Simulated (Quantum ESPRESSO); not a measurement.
# Carriers in MgO

How do electrons and holes move in MgO? Find the band edges, their curvature and the transport coefficients against doping.

Calculated with Quantum ESPRESSO 7.5; DFT PBEsol, scalar-relativistic, plane waves, PseudoDojo stringent norm-conserving pseudopotentials.

### Step 1. The starting structure

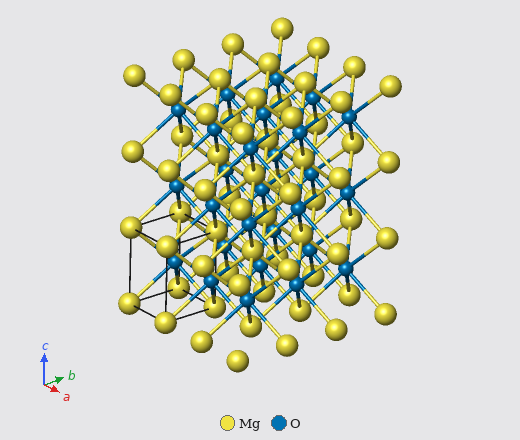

The cell as given, slightly off an axis (magnesium yellow, oxygen blue). 3×3×3 cells are drawn. Bonds to atoms that aren't drawn are left out. Some periodic images of atoms are drawn too.

Structure file:

```cif
data_structure
_symmetry_space_group_name_H-M 'P 1'
_symmetry_Int_Tables_number 1
_cell_length_a 2.9380
_cell_length_b 2.9380
_cell_length_c 2.6797
_cell_angle_alpha 90.000
_cell_angle_beta 90.000
_cell_angle_gamma 120.000
_cell_volume 20.03
loop_
_atom_site_label
_atom_site_type_symbol
_atom_site_fract_x
_atom_site_fract_y
_atom_site_fract_z
_atom_site_occupancy
Mg1 Mg 0.00000 0.00000 0.00000 1
O2 O 0.33333 0.66667 0.50000 1
```

### Step 2. A first look on a coarse mesh

A cheap first run: it tells metal from semiconductor and sets the mesh and the occupations of what follows.

Input file probe.in:

```
&control
   calculation = 'scf'
   prefix = 'x'
   outdir = './tmp'
   pseudo_dir = './pseudo'
   tprnfor = .true.
   tstress = .true.
   verbosity = 'high'
/
&system
   ibrav = 0
   nat = 2
   ntyp = 2
   ecutwfc = 92.0
   occupations = 'smearing'
   smearing = 'gaussian'
   degauss = 0.01
/
&electrons
   conv_thr = 1.0d-07
   mixing_beta = 0.7
   electron_maxstep = 100
/
ATOMIC_SPECIES
 Mg     24.3050  Mg.upf
 O      15.9990  O.upf
CELL_PARAMETERS angstrom
     2.938020952    0.000000000    0.000000000
    -1.469010476    2.544400781    0.000000000
     0.000000000    0.000000000    2.679680000
ATOMIC_POSITIONS crystal
 Mg     0.000000000   0.000000000   0.000000000
 O      0.333333333   0.666666667   0.500000000
K_POINTS automatic
 9 9 6 0 0 0
```

Launch:

```
$ OMP_NUM_THREADS=1 mpirun -n 4 pw.x -nk 4 -in probe.in > probe.out
```

Output:

```text
Program PWSCF v.7.5

     This program is part of the open-source Quantum ESPRESSO suite
     for quantum simulation of materials; please cite
         "P. Giannozzi et al., J. Phys.:Condens. Matter 21 395502 (2009);
         "P. Giannozzi et al., J. Phys.:Condens. Matter 29 465901 (2017);
         "P. Giannozzi et al., J. Chem. Phys. 152 154105 (2020);
     in publications or presentations arising from this work. More details at

     Message from routine setup:
     using ibrav=0 with symmetry is DISCOURAGED, use correct ibrav instead

     G-vector sticks info
     --------------------
     sticks:   dense  smooth     PW     G-vecs:    dense   smooth      PW
     Sum         769     769    241                16111    16111    2741

     Using Slab Decomposition

     bravais-lattice index     =            0
     lattice parameter (alat)  =       5.5521  a.u.
     unit-cell volume          =     135.1823 (a.u.)^3
     number of atoms/cell      =            2
     number of atomic types    =            2
     number of electrons       =        16.00
     number of Kohn-Sham states=           12
     kinetic-energy cutoff     =      92.0000  Ry
     charge density cutoff     =     368.0000  Ry
     scf convergence threshold =      1.0E-07
     mixing beta               =       0.7000
     number of iterations used =            8  plain     mixing
     Exchange-correlation= PBESOL
                           (   1   4  10   8   0   0   0)

     celldm(1)=   5.552055  celldm(2)=   0.000000  celldm(3)=   0.000000
     celldm(4)=   0.000000  celldm(5)=   0.000000  celldm(6)=   0.000000

     crystal axes: (cart. coord. in units of alat)
               a(1) = (   1.000000   0.000000   0.000000 )
               a(2) = (  -0.500000   0.866025   0.000000 )
               a(3) = (   0.000000   0.000000   0.912070 )

     reciprocal axes: (cart. coord. in units 2 pi/alat)
               b(1) = (  1.000000  0.577350 -0.000000 )
               b(2) = (  0.000000  1.154701  0.000000 )
               b(3) = (  0.000000 -0.000000  1.096407 )

     PseudoPot. # 1 for Mg read from file:
     ./pseudo/Mg.upf
     Pseudo is Norm-conserving, Zval = 10.0
     Using radial grid of 1510 points,  4 beta functions with:
                l(1) =   0
                l(2) =   0
                l(3) =   1
                l(4) =   1

     PseudoPot. # 2 for O  read from file:
     ./pseudo/O.upf
     Pseudo is Norm-conserving + core correction, Zval =  6.0
     Using radial grid of  936 points,  5 beta functions with:
                l(1) =   0
                l(2) =   0
                l(3) =   1
                l(4) =   1
                l(5) =   2

     atomic species   valence    mass     pseudopotential
     Mg               10.00    24.30500     Mg( 1.00)
     O                 6.00    15.99900     O ( 1.00)

     12 Sym. Ops. (no inversion) found

                                    s                        frac. trans.

      isym =  1     identity

 cryst.   s( 1) = (     1          0          0      )
                  (     0          1          0      )
                  (     0          0          1      )

 cart.    s( 1) = (  1.0000000  0.0000000  0.0000000 )
                  (  0.0000000  1.0000000  0.0000000 )
                  (  0.0000000  0.0000000  1.0000000 )

      isym =  2     180 deg rotation - cart. axis [0,1,0]

 cryst.   s( 2) = (    -1          0          0      )
                  (     1          1          0      )
                  (     0          0         -1      )

 cart.    s( 2) = ( -1.0000000  0.0000000  0.0000000 )
                  (  0.0000000  1.0000000  0.0000000 )
                  (  0.0000000  0.0000000 -1.0000000 )

      isym =  3     120 deg rotation - cryst. axis [0,0,1]

 cryst.   s( 3) = (     0          1          0      )
                  (    -1         -1          0      )
                  (     0          0          1      )

 cart.    s( 3) = ( -0.5000000 -0.8660254  0.0000000 )
                  (  0.8660254 -0.5000000  0.0000000 )
                  (  0.0000000  0.0000000  1.0000000 )

      isym =  4     120 deg rotation - cryst. axis [0,0,-1]

 cryst.   s( 4) = (    -1         -1          0      )
                  (     1          0          0      )
                  (     0          0          1      )

 cart.    s( 4) = ( -0.5000000  0.8660254  0.0000000 )
                  ( -0.8660254 -0.5000000  0.0000000 )
                  (  0.0000000  0.0000000  1.0000000 )

      isym =  5     180 deg rotation - cryst. axis [1,-1,0]

 cryst.   s( 5) = (     0         -1          0      )
[...]
cart.    s( 5) = (  0.5000000 -0.8660254  0.0000000 )
[...]
isym =  6     180 deg rotation - cryst. axis [2,1,0]

 cryst.   s( 6) = (     1          1          0      )
[...]
cart.    s( 6) = (  0.5000000  0.8660254  0.0000000 )
[...]
isym =  7     inv. 180 deg rotation - cart. axis [0,0,1]

 cryst.   s( 7) = (     1          0          0      )
[...]
cart.    s( 7) = (  1.0000000  0.0000000  0.0000000 )
[...]
isym =  8     inv. 180 deg rotation - cart. axis [1,0,0]

 cryst.   s( 8) = (    -1          0          0      )
[...]
cart.    s( 8) = ( -1.0000000  0.0000000  0.0000000 )
[...]
isym =  9     inv.  60 deg rotation - cryst. axis [0,0,1]

 cryst.   s( 9) = (    -1         -1          0      )
[...]
cart.    s( 9) = ( -0.5000000  0.8660254  0.0000000 )
[...]
isym = 10     inv.  60 deg rotation - cryst. axis [0,0,-1]

 cryst.   s(10) = (     0          1          0      )
[...]
cart.    s(10) = ( -0.5000000 -0.8660254  0.0000000 )
[...]
isym = 11     inv. 180 deg rotation - cryst. axis [0,1,0]

 cryst.   s(11) = (     1          1          0      )
                  (     0         -1          0      )
                  (     0          0          1      )

 cart.    s(11) = (  0.5000000  0.8660254  0.0000000 )
                  (  0.8660254 -0.5000000  0.0000000 )
                  (  0.0000000  0.0000000  1.0000000 )

      isym = 12     inv. 180 deg rotation - cryst. axis [1,1,0]

 cryst.   s(12) = (     0         -1          0      )
                  (    -1          0          0      )
                  (     0          0          1      )

 cart.    s(12) = (  0.5000000 -0.8660254  0.0000000 )
                  ( -0.8660254 -0.5000000  0.0000000 )
[...]
occupation numbers
[...]
k = 0.0000 0.3849 0.3655 (  2020 PWs)   bands (ev):

[...]
occupation numbers
[...]
k = 0.0000 0.3849-0.5482 (  2014 PWs)   bands (ev):

[...]
occupation numbers
[...]
k = 0.0000 0.5132 0.0000 (  1996 PWs)   bands (ev):

[...]
k = 0.0000 0.5132 0.1827 (  2007 PWs)   bands (ev):

[...]
k = 0.0000 0.5132 0.3655 (  2007 PWs)   bands (ev):

[...]
k = 0.0000 0.5132-0.5482 (  2002 PWs)   bands (ev):

[...]
k = 0.1111 0.1925 0.0000 (  2033 PWs)   bands (ev):

[...]
k = 0.1111 0.1925-0.5482 (  2010 PWs)   bands (ev):

[...]
k = 0.1111 0.3208-0.5482 (  2016 PWs)   bands (ev):

[...]
k = 0.1111 0.4491-0.5482 (  2020 PWs)   bands (ev):

[...]
k = 0.1111 0.5774-0.5482 (  2014 PWs)   bands (ev):

[...]
k = 0.2222 0.3849 0.1827 (  2018 PWs)   bands (ev):

[...]
k = 0.2222 0.3849 0.3655 (  2007 PWs)   bands (ev):

[...]
k = 0.2222 0.3849-0.5482 (  2022 PWs)   bands (ev):

[...]
k = 0.2222 0.5132 0.0000 (  2012 PWs)   bands (ev):

[...]
occupation numbers
[...]
k = 0.2222 0.5132 0.1827 (  2005 PWs)   bands (ev):

[...]
occupation numbers
[...]
k = 0.2222 0.5132 0.3655 (  2017 PWs)   bands (ev):

[...]
occupation numbers
[...]
k = 0.2222 0.5132-0.5482 (  2010 PWs)   bands (ev):

[...]
occupation numbers
[...]
k = 0.3333 0.5774 0.0000 (  2010 PWs)   bands (ev):

   -65.2487 -32.2596 -32.2526 -32.1346  -8.3741   4.0167   4.0307   7.7375
    16.0890  18.9515  19.1785  27.2008

     occupation numbers
     1.0000   1.0000   1.0000   1.0000   1.0000   1.0000   1.0000   1.0000
     0.0000   0.0000   0.0000   0.0000

          k = 0.3333 0.5774 0.1827 (  2013 PWs)   bands (ev):

   -65.2460 -32.2551 -32.2489 -32.1619  -8.2129   4.2881   4.2898   6.6952
    15.7126  18.9989  20.4968  23.9510

     occupation numbers
     1.0000   1.0000   1.0000   1.0000   1.0000   1.0000   1.0000   1.0000
     0.0000   0.0000   0.0000   0.0000

          k = 0.3333 0.5774 0.3655 (  2001 PWs)   bands (ev):

   -65.2405 -32.2463 -32.2416 -32.2163  -7.8602   4.8880   4.8925   4.9715
    14.6461  18.7061  21.5116  22.9328

     occupation numbers
     1.0000   1.0000   1.0000   1.0000   1.0000   1.0000   1.0000   1.0000
     0.0000   0.0000   0.0000   0.0000

          k = 0.3333 0.5774-0.5482 (  2010 PWs)   bands (ev):

   -65.2378 -32.2434 -32.2419 -32.2379  -7.6652   4.2097   5.2249   5.2546
    13.9627  18.1821  21.0418  22.3318

     occupation numbers
     1.0000   1.0000   1.0000   1.0000   1.0000   1.0000   1.0000   1.0000
     0.0000   0.0000   0.0000   0.0000

     the Fermi energy is     9.2283 ev

!    total energy              =    -151.80668035 Ry
     estimated scf accuracy    <       0.00000003 Ry
     smearing contrib. (-TS)   =      -0.00000000 Ry
     internal energy E=F+TS    =    -151.80668035 Ry

     The total energy is F=E-TS. E is the sum of the following terms:
     one-electron contribution =     -78.70280674 Ry
     hartree contribution      =      43.00626376 Ry
     xc contribution           =     -24.03281164 Ry
     ewald contribution        =     -92.07732573 Ry

     convergence has been achieved in   7 iterations

     Forces acting on atoms (cartesian axes, Ry/au):

     atom    1 type  1   force =     0.00000000    0.00000000    0.00000000
     atom    2 type  2   force =    -0.00000000   -0.00000000    0.00000000
     The non-local contrib.  to forces
     atom    1 type  1   force =     0.00000000    0.00000000    0.00000000
     atom    2 type  2   force =     0.00000000   -0.00000000    0.00000000
     The ionic contribution  to forces
     atom    1 type  1   force =    -0.00000001    0.00000000   -0.00000000
     atom    2 type  2   force =     0.00000001   -0.00000000    0.00000000
     The local contribution  to forces
     atom    1 type  1   force =     0.00000000   -0.00000000    0.00000000
     atom    2 type  2   force =     0.00000009   -0.00000005   -0.00000000
     The core correction contribution to forces
     atom    1 type  1   force =     0.00000000    0.00000000    0.00000000
     atom    2 type  2   force =    -0.00000000    0.00000000    0.00000000
     The Hubbard contrib.    to forces
     atom    1 type  1   force =     0.00000000    0.00000000    0.00000000
     atom    2 type  2   force =     0.00000000    0.00000000    0.00000000
     The SCF correction term to forces
     atom    1 type  1   force =    -0.00000000    0.00000000   -0.00000000
     atom    2 type  2   force =     0.00000000   -0.00000000   -0.00000000

     Total force =     0.000000     Total SCF correction =     0.000000

     Computing stress (Cartesian axis) and pressure

          total   stress  (Ry/bohr**3)                   (kbar)     P=      -38.41
  -0.00025767  -0.00000000   0.00000000          -37.90       -0.00        0.00
  -0.00000000  -0.00025767   0.00000000           -0.00      -37.90        0.00
   0.00000000   0.00000000  -0.00026801            0.00        0.00      -39.43

     kinetic stress (kbar)  65615.60     -0.00     -0.00
                               -0.00  65615.60      0.00
                                0.00      0.00  65699.96

     local   stress (kbar)  -4049.24      0.00     -0.00
                                0.00  -4049.24      0.00
                               -0.00      0.00 -16710.07

     nonloc. stress (kbar) -31473.06     -0.00      0.00
                               -0.00 -31473.06     -0.00
                                0.00     -0.00 -31506.15

     hartree stress (kbar)  13898.71      0.00      0.00
                                0.00  13898.71     -0.00
                                0.00     -0.00  19001.89

     exc-cor stress (kbar)  -6653.68     -0.00      0.00
                               -0.00  -6653.68     -0.00
                                0.00     -0.00  -6648.26

     corecor stress (kbar)  -1476.78      0.00     -0.00
                                0.00  -1476.78      0.00
                               -0.00      0.00  -1477.37

     ewald   stress (kbar) -35899.45     -0.00     -0.00
                               -0.00 -35899.45      0.00
                               -0.00      0.00 -28399.42

     hubbard stress (kbar)      0.00      0.00      0.00
                                0.00      0.00      0.00
                                0.00      0.00      0.00

     DFT-D   stress (kbar)      0.00      0.00      0.00
[...]
XDM     stress (kbar)      0.00      0.00      0.00
[...]
dft-nl  stress (kbar)      0.00      0.00      0.00
                                0.00      0.00      0.00
                                0.00      0.00      0.00

     TS-vdW  stress (kbar)      0.00      0.00      0.00
                                0.00      0.00      0.00
                                0.00      0.00      0.00

     MDB     stress (kbar)      0.00      0.00      0.00
                                0.00      0.00      0.00
                                0.00      0.00      0.00

     3D-RISM stress (kbar)      0.00      0.00      0.00
                                0.00      0.00      0.00
                                0.00      0.00      0.00

     Writing all to output data dir ./tmp/x.save/ :
     XML data file, charge density, pseudopotentials, collected wavefunctions

   JOB DONE.
```

Elapsed: 4.1 s, on 4 MPI ranks of Arm Neoverse V1, shared host; peak memory 0.08 GiB; 15 s of CPU time.

A gap read on the k-mesh alone can miss the band edges.

This step gave:

```yaml
free_energy: -2065.4351 eV
energy_per_atom: -1032.7176 eV
volume_per_atom: 10.02 Å³
pressure: -3.841 GPa
gap_on_the_ground_state_mesh: 2.934 eV
```

The cell starts stretched (-3.8 GPa), and the mesh shows a gap of 2.93 eV.

[end of part 1 of 5]

[Launcher and loader lines and one remark on files are left out of these logs.]

[Logs are printed without paths, hosts, clocks, repeated set-up lines and the standing remarks that a program may print on its own settings, such as how far it seeks lower states.]

[Hosts, paths, dates, database ids (printed as entryN), source tags and the programs' standing remarks are cut or masked in the printed files.]
